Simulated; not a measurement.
# Band structure of WSe₂

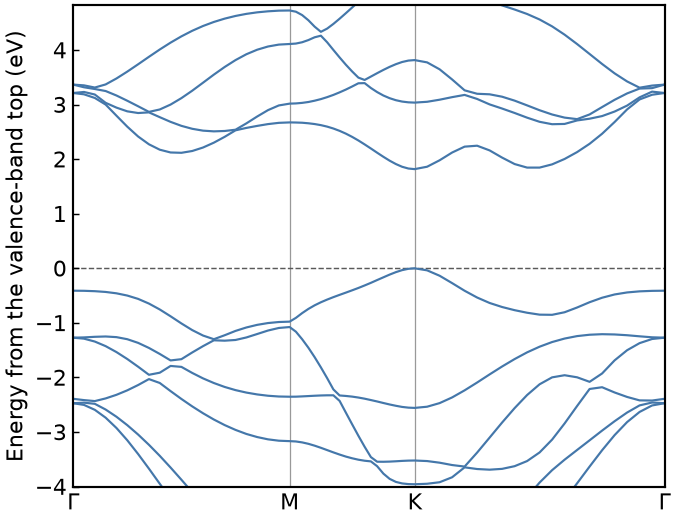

A single layer of WSe₂ with a hexagonal cell, 3.3 Å from its lowest to its highest nuclei; a = 3.270 Å in the plane. These bands were calculated with the r²SCAN functional (a plane-wave cutoff of 500 eV and 9 × 9 × 1 k-points). Zero is the top of the valence band.

Both band edges lie at K on this path. The gap is 1.82 eV and direct on this path, to within 0.01 eV. Spin–orbit coupling is left out.

| point | highest filled (eV) | lowest empty (eV) | difference (eV) |
| --- | --- | --- | --- |
| Γ | −0.41 | 3.21 | 3.62 |
| M | −0.98 | 2.67 | 3.65 |
| K | 0.00 | 1.82 | 1.82 |

Cost of the run (SCF, optical response and bands, r2SCAN, WSe2, 3 atoms, k-mesh 9×9×1, cutoff 500 eV, dense mesh 21×21×1): 26 s of wall time on 4 threads of AMD EPYC 9R45 (Zen 5), shared host.
